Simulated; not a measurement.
## Rb₃YF₆: an electron-density study

Space group Fm-3m. The cell comes from a database of computed structures, not from a measurement.

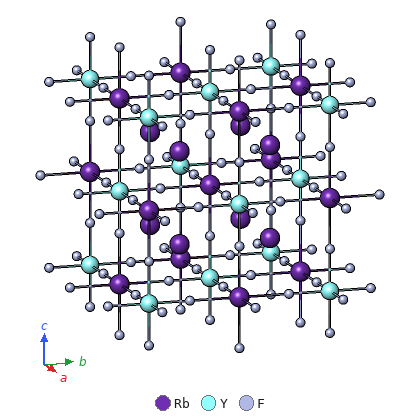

The conventional cell.

Input

```
crystal:
  lattice:
    - [0.0, 4.77179652, 4.77179652]
    - [4.77179652, 0.0, 4.77179652]
    - [4.77179652, 4.77179652, 0.0]
  atoms:
    - { symbol: Rb, position: [0.75, 0.75, 0.75] }
    - { symbol: Rb, position: [0.25, 0.25, 0.25] }
    - { symbol: Rb, position: [0.5, 0.5, 0.5] }
    - { symbol: "Y", position: [0.0, 0.0, 0.0] }
    - { symbol: F, position: [0.77399184, 0.22600816, 0.22600816] }
    - { symbol: F, position: [0.22600816, 0.22600816, 0.77399184] }
    - { symbol: F, position: [0.22600816, 0.77399184, 0.77399184] }
    - { symbol: F, position: [0.22600816, 0.77399184, 0.22600816] }
    - { symbol: F, position: [0.77399184, 0.22600816, 0.77399184] }
    - { symbol: F, position: [0.77399184, 0.77399184, 0.22600816] }
basis:
  ecutwfc: 420
  fft_grid_basis: typed
kpoints:
  mp_grid: { grid: [6, 6, 6] }
hamiltonian:
  xc: pbesol
  pseudopotentials: { kind: paw }
scf:
  occupations: { method: gaussian, width: 0.05 }
output:
  forces: true
  stress: true
  eigenvalues: true
  bader: true
  write_density: true
  volumetric_format: npy
  elf: true
```

Launched as:

```sh
dft run input.yaml --threads 2 --pin off --max-ram 4096MiB --backend cpu --events-out ev --progress --plain --runs-dir out
```

The picture shows the conventional cell (a = 9.54 Å, b = 9.54 Å, c = 9.54 Å, α = 90.00°, β = 90.00°, γ = 90.00°).

Theory: DFT PBEsol, scalar-relativistic, plane waves, PAW.

Core electrons are frozen (PAW), so the maps are meaningful between the atoms, not at the nuclei.

Part 1: Bonding charge

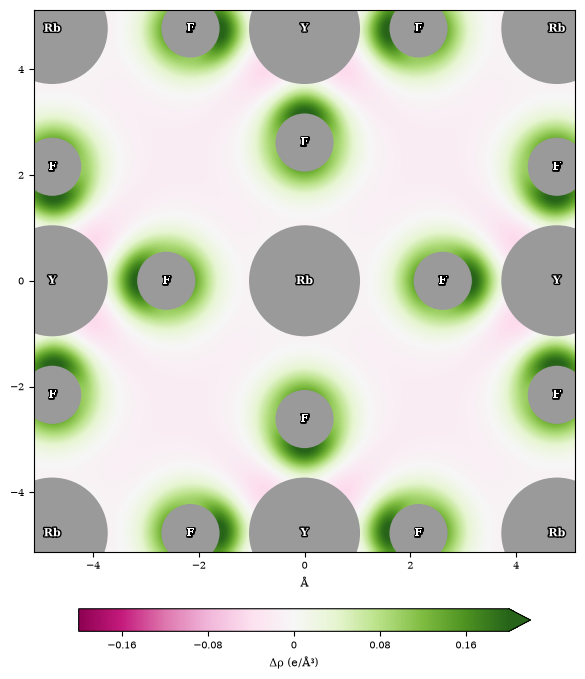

Bonding charge density, ρ(crystal) − Σ ρ(neutral atoms): a map on the (001) plane of the conventional cell, with grey discs over the atomic cores. Cores are masked to 1.0 Å (Rb), 1.0 Å (Y) and 0.6 Å (F).

> Describe the bonding charge.

F–Y (2.16 Å): Δρ is +0.04 e/Å³ at the midpoint (close to a masked core, so read it with care). F–Rb (2.61 Å): Δρ is about zero at the midpoint, so little or no bond charge builds up halfway. Over the whole cell, outside the masked cores, the largest gain lies at the edge of the masked core of F, and the largest loss lies at the edge of the masked core of Y. The rearranged charge, half the integral of |Δρ|, is about 0.23 e an atom. Bader charges: Rb +0.90, Y +2.27 and F −0.83 e.

Part 2: States by energy

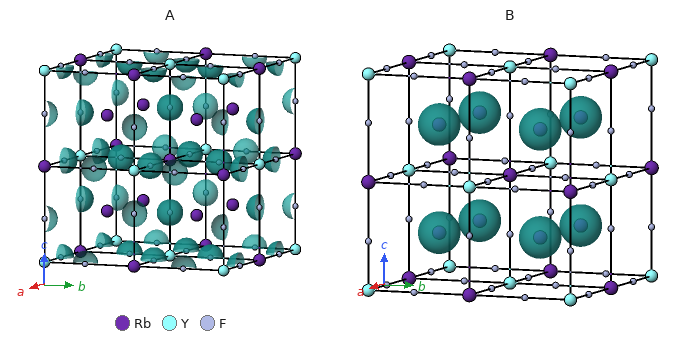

Rb₃YF₆: densities of the states in two energy windows, as isosurfaces (each at a level of its own) in the conventional cell.

> The windows, about the valence-band maximum, are −7.66 to −7.49 eV and −1.6 to 0.0 eV. Which panel shows which?

Panel A: −1.6 to 0.0 eV, the whole upper valence band, mainly F 2p (95 %).
Panel B: −7.66 to −7.49 eV, a separate group of bands, mainly Rb 4p (over 95 %).
The characters are Löwdin shares on a minimal set of atomic orbitals.

Part 3: Change of volume

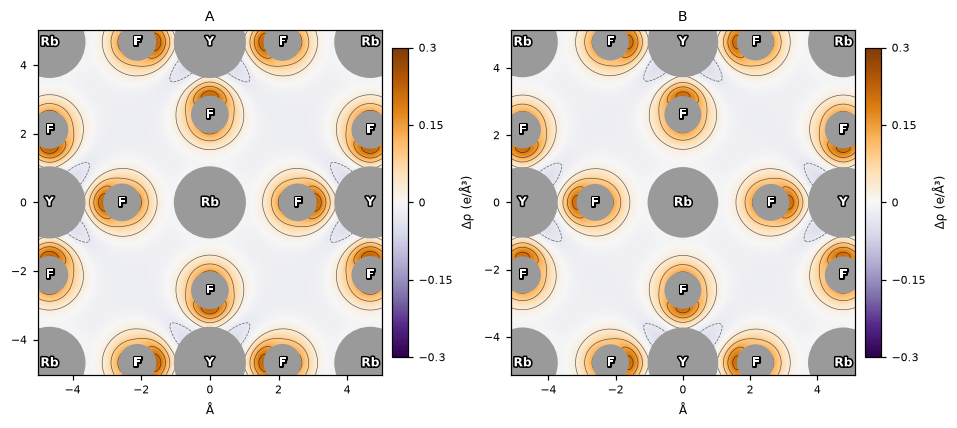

Rb₃YF₆: deformation density on the (100) plane of the conventional cell at two volumes, with the same fractional coordinates and one colour scale. Grey discs cover the cores. Panel A has 94 % of the volume of panel B.

> How do bonds, bonding charge and pressure respond to this change of volume?

From B to A, F–Rb goes from 2.61 to 2.56 Å, and Δρ at its midpoint stays at about zero. The pressure is −0.2 GPa in B and 2.9 GPa in A. Bader charges in B: Rb +0.90, Y +2.27 and F −0.83 e; in A: Rb +0.90, Y +2.26 and F −0.83 e. The rearranged charge is 0.23 e an atom in B and 0.23 e in A. The scaled cell isn't relaxed: forces reach 0.4 eV/Å.

Part 4: Doping

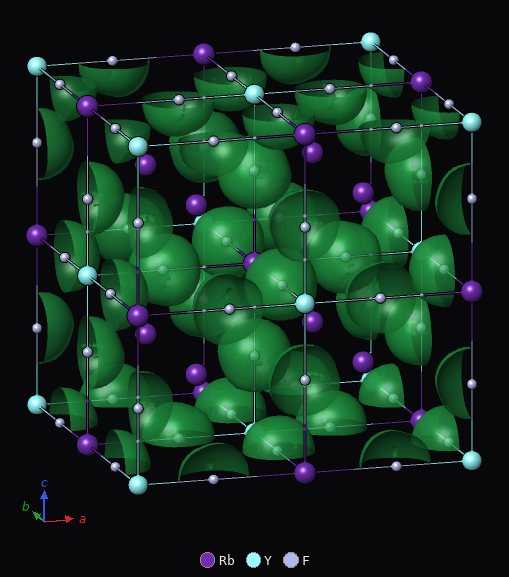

Where the hole sits when 1 electron is taken from the 10-atom cell of the calculation (uniform compensating background, atoms fixed); the change of density for each carrier, counted positive where the carrier is: green surfaces at +0.01, none at −0.01 1/Å³, in the conventional cell seen slightly off an axis (the regions close to the nuclei are left out). Cores are masked to 1.0 Å (Rb), 1.0 Å (Y) and 0.6 Å (F).

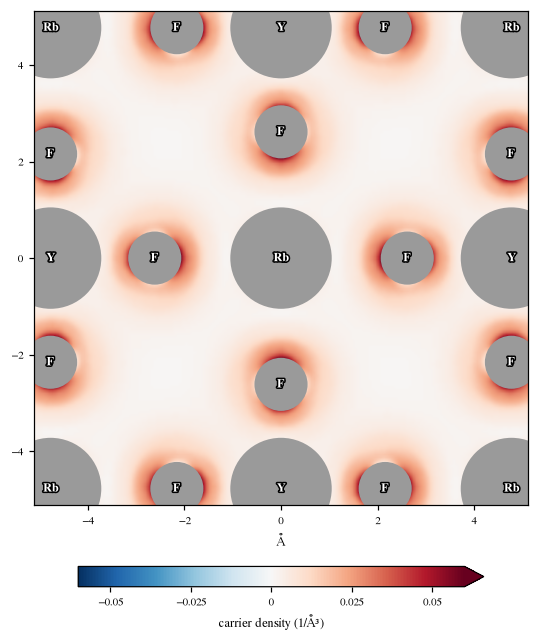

Second picture: a map on the (100) plane of the conventional cell, with grey discs over the atomic cores.

> Where does the doped charge go?

Summed over atomic cells sized by the Bader volumes, the hole divides as F about 80 %, Rb about 15 % and Y little; the most favoured element is F, which fills 55 % of the volume.
Over the whole cell, outside the cores, it is densest at the edge of the masked core of F.
The counter-flow of charge adds up to under 0.1 e for each carrier.
These are shares of the net change, screening included; the states that take the carrier can be more concentrated.
This is very heavy doping, far beyond the dilute limit.

Part 5: Putting it together

The hole favours F (80 % of it on 55 % of the volume), in line with the top of the valence band, which is mainly F 2p. A carrier enters the states at the band edge, and screening then spreads part of it over the cell. The two pressures give a mean stiffness −ΔP/Δln V of about 50 GPa over this range, with the atoms held at their fractional positions.

Cost: 4 timed runs behind this (inputs of 10 atoms) took 9.8 to 50 s of wall time each, on 2 threads of Arm Neoverse N1. The hosts were shared, so the times are rough. The program was a development build.
